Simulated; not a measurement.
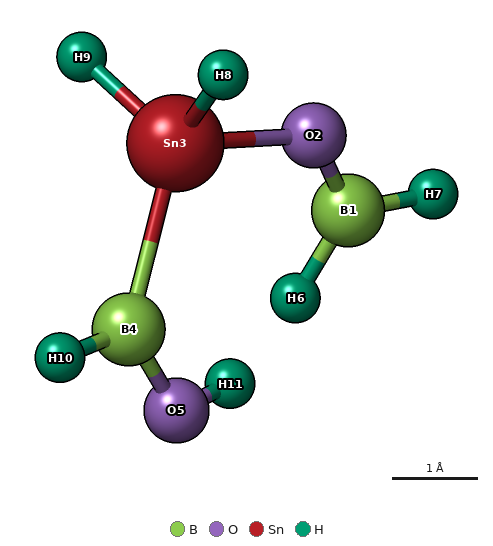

**Figure 1.** The input geometry (ball-and-stick view, seen at a tilt; atoms are numbered from 1 in the order of the input). Sticks mark near contacts.

**Molecular dynamics, with input and output: SnB$_{2}$H$_{6}$O$_{2}$**

SnB$_{2}$H$_{6}$O$_{2}$, SMILES B[O][SnH2][BH]O, computed with UKS PBE/def2-SVP.

The geometry comes from this level: PBE0-D4/def2-TZVP. Figures and captions count atoms from 1; the log counts them from 0 in places.

Input:
```yaml
crystal:
  periodic: [false, false, false]
  atoms:
    - {symbol: B, position_ang: [0.669082, 1.638592, 0.948592]}
    - {symbol: O, position_ang: [-0.561822, 1.157664, 1.024098]}
    - {symbol: Sn, position_ang: [-1.399094, -0.296785, -0.097050]}
    - {symbol: B, position_ang: [0.289835, -1.598874, -0.896032]}
    - {symbol: O, position_ang: [1.572906, -1.246017, -0.785132]}
    - {symbol: H, position_ang: [1.477878, 1.222642, 0.125563]}
    - {symbol: H, position_ang: [1.029867, 2.513549, 1.691189]}
    - {symbol: H, position_ang: [-2.459050, -1.012244, 1.032565]}
    - {symbol: H, position_ang: [-2.321814, 0.592370, -1.227124]}
    - {symbol: H, position_ang: [0.042861, -2.646308, -1.423231]}
    - {symbol: H, position_ang: [1.724750, -0.381692, -0.372838]}
basis:
  gaussian: {orbitals: def2-SVP}
magnetization: {spin_polarized: true, initial_magnetization: 0}
hamiltonian: {xc: {name: PBE}}
md: {timestep: 0.5 fs, n_steps: 30, ensemble: nvt_nose_hoover, temperature: 500, initial_velocities: maxwell_boltzmann, seed: 903}
```

Launched with:
```bash
dft run in.yaml --threads 4 --pin off --events-out ev --progress --plain --max-ram 10444MiB
```

Output:
```
Functional definition: PBE
  name "PBE"
  cite "Perdew, Burke & Ernzerhof, Phys. Rev. Lett. 77, 3865 (1996) doi:10.1103/PhysRevLett.77.3865"
  parent pbe
  parameter kappa = 0.804
  parameter beta = 0.06672455060314922
  exchange = pbe_x(kappa = kappa, mu = beta*pi^2/3)
  correlation = pbe_c(beta = beta)
1233 factors; their error is unknown
mean field evaluation 1: about -11356.5748 eV, gradient 4.9e1 eV
mean field evaluation 2: about -11288.5810 eV, gradient 1.3e2 eV
mean field evaluation 4: about -11365.5834 eV, gradient 1.2e1 eV
mean field evaluation 8: about -11366.1553 eV, gradient 3.0e-1 eV
mean field evaluation 16: about -11366.1293 eV, gradient 5.1e-5 eV
mean field -11366.12926691 eV, -417.6975463198 hartree, gradient 7.9e-6 eV, S^2 0.000000; 0 other end points of the search recorded, 0 dependent functions left out
the calculation of the forces begins
reference -11366.12931180 eV, -417.6975479695 hartree; 27, 27 occupied and 85, 85 virtual orbitals, 1233 factors
md step     0: t =     0.00 fs  T =   500.0 K  F+E_penalty+E_count = -11366.12926691 eV  E_kin = 0.581670 eV  conserved = -11365.54759691 eV  (30 SCF iters)
these checks for a lower state are left out or cut short: starts, cluster_reference, orbital_swaps, neighbouring_geometries, increment
1233 factors; their error is unknown
mean field -11366.09991631 eV, -417.6964677053 hartree, gradient 1.6e-5 eV, S^2 0.000000; 0 other end points of the search recorded, 0 dependent functions left out
the calculation of the forces begins
reference -11366.09996122 eV, -417.6964693555 hartree; 27, 27 occupied and 85, 85 virtual orbitals, 1233 factors
md step     1: t =     0.50 fs  T =   475.4 K  F+E_penalty+E_count = -11366.09991631 eV  E_kin = 0.552999 eV  conserved = -11365.54691709 eV  (32 SCF iters)
[... from here on the SCF iterations and repeated set-up lines of each step are left out, up to the last step ...]
md step     2: t =     1.00 fs  T =   432.3 K  F+E_penalty+E_count = -11366.04834774 eV  E_kin = 0.502913 eV  conserved = -11365.54543614 eV  (32 SCF iters)
md step     3: t =     1.50 fs  T =   389.7 K  F+E_penalty+E_count = -11365.99745862 eV  E_kin = 0.453347 eV  conserved = -11365.54411826 eV  (32 SCF iters)
md step     4: t =     2.00 fs  T =   363.6 K  F+E_penalty+E_count = -11365.96697306 eV  E_kin = 0.422974 eV  conserved = -11365.54401416 eV  (31 SCF iters)
md step     5: t =     2.50 fs  T =   355.4 K  F+E_penalty+E_count = -11365.95851156 eV  E_kin = 0.413447 eV  conserved = -11365.54509397 eV  (32 SCF iters)
md step     6: t =     3.00 fs  T =   352.2 K  F+E_penalty+E_count = -11365.95594317 eV  E_kin = 0.409683 eV  conserved = -11365.54630970 eV  (32 SCF iters)
md step     7: t =     3.50 fs  T =   338.3 K  F+E_penalty+E_count = -11365.94021921 eV  E_kin = 0.393513 eV  conserved = -11365.54678153 eV  (32 SCF iters)
md step     8: t =     4.00 fs  T =   306.3 K  F+E_penalty+E_count = -11365.90261814 eV  E_kin = 0.356296 eV  conserved = -11365.54642710 eV  (32 SCF iters)
md step     9: t =     4.50 fs  T =   259.1 K  F+E_penalty+E_count = -11365.84690395 eV  E_kin = 0.301399 eV  conserved = -11365.54564198 eV  (33 SCF iters)
md step    10: t =     5.00 fs  T =   205.8 K  F+E_penalty+E_count = -11365.78402294 eV  E_kin = 0.239369 eV  conserved = -11365.54482473 eV  (33 SCF iters)
md step    11: t =     5.50 fs  T =   156.6 K  F+E_penalty+E_count = -11365.72611272 eV  E_kin = 0.182123 eV  conserved = -11365.54419227 eV  (33 SCF iters)
md step    12: t =     6.00 fs  T =   119.8 K  F+E_penalty+E_count = -11365.68292224 eV  E_kin = 0.139345 eV  conserved = -11365.54380943 eV  (32 SCF iters)
md step    13: t =     6.50 fs  T =   100.7 K  F+E_penalty+E_count = -11365.66051495 eV  E_kin = 0.117106 eV  conserved = -11365.54366963 eV  (34 SCF iters)
md step    14: t =     7.00 fs  T =   101.2 K  F+E_penalty+E_count = -11365.66115657 eV  E_kin = 0.117694 eV  conserved = -11365.54375478 eV  (34 SCF iters)
md step    15: t =     7.50 fs  T =   120.1 K  F+E_penalty+E_count = -11365.68350351 eV  E_kin = 0.139773 eV  conserved = -11365.54406146 eV  (33 SCF iters)
md step    16: t =     8.00 fs  T =   153.4 K  F+E_penalty+E_count = -11365.72267968 eV  E_kin = 0.178467 eV  conserved = -11365.54459896 eV  (33 SCF iters)
md step    17: t =     8.50 fs  T =   193.7 K  F+E_penalty+E_count = -11365.77027129 eV  E_kin = 0.225375 eV  conserved = -11365.54535841 eV  (32 SCF iters)
md step    18: t =     9.00 fs  T =   231.3 K  F+E_penalty+E_count = -11365.81473702 eV  E_kin = 0.269059 eV  conserved = -11365.54624146 eV  (32 SCF iters)
md step    19: t =     9.50 fs  T =   255.3 K  F+E_penalty+E_count = -11365.84326922 eV  E_kin = 0.296983 eV  conserved = -11365.54697284 eV  (33 SCF iters)
md step    20: t =    10.00 fs  T =   257.9 K  F+E_penalty+E_count = -11365.84627245 eV  E_kin = 0.300005 eV  conserved = -11365.54709124 eV  (33 SCF iters)
md step    21: t =    10.50 fs  T =   239.8 K  F+E_penalty+E_count = -11365.82417183 eV  E_kin = 0.278914 eV  conserved = -11365.54622243 eV  (32 SCF iters)
md step    22: t =    11.00 fs  T =   213.7 K  F+E_penalty+E_count = -11365.79214295 eV  E_kin = 0.248592 eV  conserved = -11365.54464988 eV  (32 SCF iters)
md step    23: t =    11.50 fs  T =   199.9 K  F+E_penalty+E_count = -11365.77484036 eV  E_kin = 0.232553 eV  conserved = -11365.54351614 eV  (33 SCF iters)
md step    24: t =    12.00 fs  T =   212.3 K  F+E_penalty+E_count = -11365.78943531 eV  E_kin = 0.246953 eV  conserved = -11365.54384798 eV  (33 SCF iters)
md step    25: t =    12.50 fs  T =   247.0 K  F+E_penalty+E_count = -11365.83112399 eV  E_kin = 0.287317 eV  conserved = -11365.54533279 eV  (33 SCF iters)
md step    26: t =    13.00 fs  T =   285.9 K  F+E_penalty+E_count = -11365.87753400 eV  E_kin = 0.332557 eV  conserved = -11365.54669611 eV  (33 SCF iters)
md step    27: t =    13.50 fs  T =   311.0 K  F+E_penalty+E_count = -11365.90698266 eV  E_kin = 0.361834 eV  conserved = -11365.54709241 eV  (31 SCF iters)
md step    28: t =    14.00 fs  T =   315.6 K  F+E_penalty+E_count = -11365.91155542 eV  E_kin = 0.367145 eV  conserved = -11365.54659691 eV  (31 SCF iters)
md step    29: t =    14.50 fs  T =   304.1 K  F+E_penalty+E_count = -11365.89707631 eV  E_kin = 0.353789 eV  conserved = -11365.54572094 eV  (32 SCF iters)
these checks for a lower state are left out or cut short: starts, cluster_reference, orbital_swaps, neighbouring_geometries, increment
1233 factors; their error is unknown
mean field -11365.87596350 eV, -417.6882375914 hartree, gradient 1.6e-5 eV, S^2 0.000000; 0 other end points of the search recorded, 0 dependent functions left out
the calculation of the forces begins
reference -11365.87600857 eV, -417.6882392474 hartree; 27, 27 occupied and 85, 85 virtual orbitals, 1233 factors
1233 factors; their error is unknown
mean field evaluation 256: about -11365.9077 eV, gradient 3.2e-1 eV
mean field -11365.87596350 eV, -417.6882375914 hartree, gradient 1.6e-5 eV, S^2 0.000000; 1 other end points of the search recorded, 0 dependent functions left out
the calculation of the forces begins
reference -11365.87600857 eV, -417.6882392474 hartree; 27, 27 occupied and 85, 85 virtual orbitals, 1233 factors
md step    30: t =    15.00 fs  T =   286.9 K  F+E_penalty+E_count = -11365.87596350 eV  E_kin = 0.333731 eV  conserved = -11365.54490868 eV  (31 SCF iters)
```

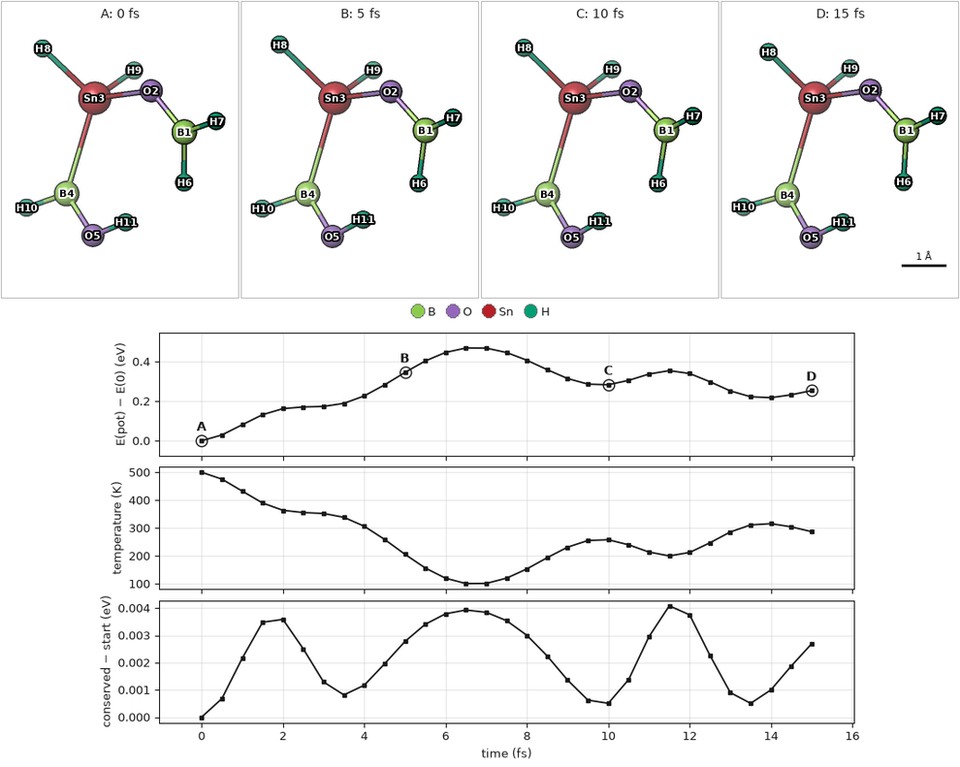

**Figure 2.** Frames of the molecular dynamics (ball-and-stick, seen at a tilt) above the curves, on which the letters mark them. The trajectory kept here has 31 frames over 15 fs. The temperature starts at 500 K, ranges from 101 to 500 K and averages 239 K over the second half. The potential energy ends 0.253 eV above its first value. The conserved quantity stays within 0.0041 eV. After an unweighted best fit of the last frame on the first, the root-mean-square displacement is 0.10 Å, and H8 has moved furthest (0.22 Å).

```
Total energy: -11365.87600857 eV, -417.6882392474 hartree
Atom 0 at     0.651650     1.696728     0.957406 Å, force    -1.026595    -0.588262     0.776193 eV/Å
Atom 1 at    -0.580144     1.140622     1.029486 Å, force     1.206636     1.604559     0.419597 eV/Å
Atom 2 at    -1.399634    -0.292225    -0.094780 Å, force     0.592915    -0.607580    -1.813288 eV/Å
Atom 3 at     0.296059    -1.606181    -0.952215 Å, force    -0.045439    -0.199735     0.413468 eV/Å
Atom 4 at     1.600215    -1.297668    -0.799337 Å, force     0.177154     1.609326     1.121533 eV/Å
Atom 5 at     1.519779     1.230668     0.248488 Å, force     0.455753    -0.184032    -0.565898 eV/Å
Atom 6 at     0.930613     2.586530     1.734466 Å, force     0.080168     0.262923    -0.029398 eV/Å
Atom 7 at    -2.281781    -0.894680     1.121298 Å, force    -1.087864    -0.822901     1.165738 eV/Å
Atom 8 at    -2.406143     0.511074    -1.230336 Å, force    -0.117626     0.171211    -0.085837 eV/Å
Atom 9 at     0.010861    -2.712551    -1.411156 Å, force     0.139178     0.297424    -0.157475 eV/Å
Atom 10 at     1.762345    -0.424539    -0.255989 Å, force    -0.374279    -1.542931    -1.244634 eV/Å
Dipole moment:    -0.088407    -0.208332    -0.204274 e Å
```

Trajectory as extended XYZ (Å, eV, eV/Å), 9 of the 31 frames kept, from step=0 to step=30:
```
11
Properties=species:S:1:pos:R:3:forces:R:3 step=0 time_fs=0.0 energy=-11366.12927 temperature=500.0
B     0.6691    1.6386    0.9486    0.1704  -0.0087  -0.0545
O    -0.5618    1.1577    1.0241   -0.1462   0.5627   0.6343
Sn   -1.3991   -0.2968   -0.0970   -0.2075  -0.7316  -0.5502
B     0.2898   -1.5989   -0.8960   -0.1561   0.2190   0.1132
O     1.5729   -1.2460   -0.7851    0.2887  -0.5560  -0.2876
H     1.4779    1.2226    0.1256    0.3110  -0.1831  -0.3110
H     1.0299    2.5135    1.6912    0.1238   0.3465   0.2996
H    -2.4590   -1.0122    1.0326   -0.2053  -0.1125   0.2128
H    -2.3218    0.5924   -1.2271   -0.1847   0.1749  -0.1901
H     0.0429   -2.6463   -1.4232   -0.1007  -0.4350  -0.2124
H     1.7248   -0.3817   -0.3728    0.1065   0.7239   0.3460
11
Properties=species:S:1:pos:R:3:forces:R:3 step=4 time_fs=2.0 energy=-11365.96697 temperature=363.6
B     0.6483    1.6510    0.9425    1.2780  -0.0846   0.2144
O    -0.5553    1.1499    1.0205   -1.1207   0.4367   0.6250
Sn   -1.3980   -0.2949   -0.0965   -0.8702  -1.1001  -0.0332
B     0.2893   -1.5916   -0.9053   -0.1878  -0.7663  -0.1224
O     1.5775   -1.2512   -0.7881   -0.3041  -2.8301  -1.4800
H     1.4747    1.1685    0.1603    0.2291   0.1394  -0.2531
H     1.0056    2.4898    1.7398    0.1007   0.3592   0.0329
H    -2.4840   -1.0287    1.1197    0.3786   0.2590  -0.4866
H    -2.3321    0.5797   -1.2437   -0.1362   0.1110  -0.0706
H     0.0494   -2.6969   -1.4024   -0.0111   0.3615   0.0173
H     1.7047   -0.4532   -0.3421    0.6436   3.1143   1.5563
11
Properties=species:S:1:pos:R:3:forces:R:3 step=8 time_fs=4.0 energy=-11365.90262 temperature=306.3
B     0.6320    1.6631    0.9372    2.0595  -0.1025   0.6256
O    -0.5513    1.1433    1.0183   -1.6405   0.4385   0.5914
Sn   -1.3972   -0.2934   -0.0960   -1.3307  -1.3329   0.0990
B     0.2881   -1.5869   -0.9150   -0.0849  -1.2741  -0.1287
O     1.5817   -1.2618   -0.7939    0.1139   0.4062   0.4516
H     1.4801    1.1196    0.1855    0.0943   0.4271  -0.1385
H     0.9852    2.4792    1.7892    0.0542   0.1878  -0.4007
H    -2.4955   -1.0357    1.1891    0.6586   0.4488  -0.8800
H    -2.3475    0.5712   -1.2628   -0.0397   0.0282   0.1023
H     0.0552   -2.7347   -1.3815    0.0008   0.8274   0.0756
H     1.7054   -0.4269   -0.2643    0.1145  -0.0543  -0.3974
11
Properties=species:S:1:pos:R:3:forces:R:3 step=11 time_fs=5.5 energy=-11365.72611 temperature=156.6
B     0.6244    1.6720    0.9346    2.2303  -0.2122   0.8906
O    -0.5509    1.1390    1.0177   -1.6568   0.5564   0.5568
Sn   -1.3969   -0.2925   -0.0956   -1.5032  -1.4223   0.0202
B     0.2870   -1.5863   -0.9226    0.1043  -1.2407   0.0204
O     1.5848   -1.2698   -0.7979    0.2302   1.9106   1.5220
H     1.4868    1.0930    0.2007    0.0172   0.5591  -0.0779
H     0.9713    2.4764    1.8172    0.0466   0.0985  -0.6484
H    -2.4882   -1.0302    1.2200    0.7002   0.4806  -0.9861
H    -2.3603    0.5658   -1.2749    0.0331  -0.0240   0.2183
H     0.0596   -2.7436   -1.3641   -0.0474   0.8197  -0.0122
H     1.7103   -0.3989   -0.2099   -0.1545  -1.5256  -1.5037
11
Properties=species:S:1:pos:R:3:forces:R:3 step=15 time_fs=7.5 energy=-11365.68350 temperature=120.1
B     0.6212    1.6830    0.9339    2.0176  -0.5642   0.9801
O    -0.5537    1.1345    1.0179   -1.3231   0.8123   0.5143
Sn   -1.3969   -0.2917   -0.0950   -1.4588  -1.3911  -0.2080
B     0.2860   -1.5891   -0.9325    0.3673  -0.7375   0.3366
O     1.5895   -1.2765   -0.8000    0.0611   2.0065   1.6865
H     1.4961    1.0766    0.2184   -0.0809   0.6984  -0.0248
H     0.9545    2.4762    1.8328    0.0736   0.1414  -0.7140
H    -2.4555   -1.0072    1.2286    0.5700   0.3851  -0.9013
H    -2.3760    0.5576   -1.2836    0.1003  -0.0688   0.3053
H     0.0634   -2.7296   -1.3422   -0.1552   0.3606  -0.2632
H     1.7120   -0.4111   -0.1873   -0.1719  -1.6427  -1.7114
11
Properties=species:S:1:pos:R:3:forces:R:3 step=19 time_fs=9.5 energy=-11365.84327 temperature=255.3
B     0.6250    1.6920    0.9367    1.4419  -1.0271   0.7818
O    -0.5597    1.1320    1.0195   -0.7570   1.1003   0.4817
Sn   -1.3973   -0.2914   -0.0945   -1.0640  -1.1748  -0.5844
B     0.2862   -1.5945   -0.9412    0.5431   0.0353   0.6688
O     1.5943   -1.2787   -0.7984   -0.4046   0.0357   0.3173
H     1.5024    1.0867    0.2350   -0.1241   0.7586  -0.0417
H     0.9406    2.4820    1.8221    0.1252   0.3560  -0.4736
H    -2.4017   -0.9698    1.2036    0.2110   0.1167  -0.5140
H    -2.3881    0.5469   -1.2809    0.1147  -0.0732   0.2916
H     0.0613   -2.7027   -1.3305   -0.2616  -0.3637  -0.5631
H     1.7082   -0.4806   -0.2258    0.1754   0.2363  -0.3644
11
Properties=species:S:1:pos:R:3:forces:R:3 step=22 time_fs=11.0 energy=-11365.79214 temperature=213.7
B     0.6314    1.6965    0.9406    0.7710  -1.2520   0.6207
O    -0.5654    1.1318    1.0214   -0.2228   1.3108   0.4609
Sn   -1.3979   -0.2914   -0.0943   -0.5542  -0.9305  -1.0180
B     0.2876   -1.5986   -0.9462    0.5782   0.4231   0.8055
O     1.5973   -1.2801   -0.7965   -0.9137  -2.6677  -1.5941
H     1.5043    1.1130    0.2463   -0.0272   0.6245  -0.1562
H     0.9332    2.4948    1.8016    0.1646   0.5381  -0.2032
H    -2.3554   -0.9384    1.1713   -0.2189  -0.1979   0.0083
H    -2.3943    0.5371   -1.2716    0.0851  -0.0391   0.2188
H     0.0535   -2.6898   -1.3351   -0.2753  -0.6851  -0.6785
H     1.7092   -0.5297   -0.2658    0.6133   2.8759   1.5357
11
Properties=species:S:1:pos:R:3:forces:R:3 step=26 time_fs=13.0 energy=-11365.87753 temperature=285.9
B     0.6420    1.6986    0.9479   -0.2933  -1.1384   0.6371
O    -0.5735    1.1344    1.0249    0.5588   1.5383   0.4399
Sn   -1.3988   -0.2917   -0.0943    0.2062  -0.6393  -1.6769
B     0.2912   -1.6029   -0.9505    0.3570   0.3138   0.7223
O     1.5995   -1.2872   -0.7970   -0.6365  -1.4914  -0.7818
H     1.5070    1.1677    0.2553    0.2740   0.2152  -0.4224
H     0.9288    2.5300    1.7681    0.1688   0.5863   0.0220
H    -2.3028   -0.9045    1.1311   -0.8548  -0.6511   0.8362
H    -2.4001    0.5229   -1.2523   -0.0049   0.0577   0.0685
H     0.0344   -2.6941   -1.3633   -0.1227  -0.4052  -0.5303
H     1.7297   -0.5058   -0.2730    0.3473   1.6141   0.6854
11
Properties=species:S:1:pos:R:3:forces:R:3 step=30 time_fs=15.0 energy=-11365.87596 temperature=286.9
B     0.6516    1.6967    0.9574   -1.0266  -0.5883   0.7762
O    -0.5801    1.1406    1.0295    1.2066   1.6046   0.4196
Sn   -1.3996   -0.2922   -0.0948    0.5929  -0.6076  -1.8133
B     0.2961   -1.6062   -0.9522   -0.0454  -0.1997   0.4135
O     1.6002   -1.2977   -0.7993    0.1772   1.6093   1.1215
H     1.5198    1.2307    0.2485    0.4558  -0.1840  -0.5659
H     0.9306    2.5865    1.7345    0.0802   0.2629  -0.0294
H    -2.2818   -0.8947    1.1213   -1.0879  -0.8229   1.1657
H    -2.4061    0.5111   -1.2303   -0.1176   0.1712  -0.0858
H     0.0109   -2.7126   -1.4112    0.1392   0.2974  -0.1575
H     1.7623   -0.4245   -0.2560   -0.3743  -1.5429  -1.2446
```

Key numbers:

```tsv
quantity	value
outcome	finished
mean temperature over the second half	239 K
trajectory	30 steps, 15 fs
ensemble	nvt_nose_hoover
temperature in the input	500 K
time step	0.5 fs
potential energy (last step)	−11365.8760 eV
SCF solution under orbital rotations (last step)	stable
largest force (length of the vector) (last step)	2.051 eV/Å
dipole moment (last step)	1.46 D
hardware	4 threads of Arm Neoverse V2, 23 GiB of memory available, shared host
wall time	55 s (CPU time 3.5 min)
peak memory	0.5 GiB
```

So short a trajectory is not equilibrated. The temperature stays far from the 500 K of the thermostat over the second half: the run isn't equilibrated.
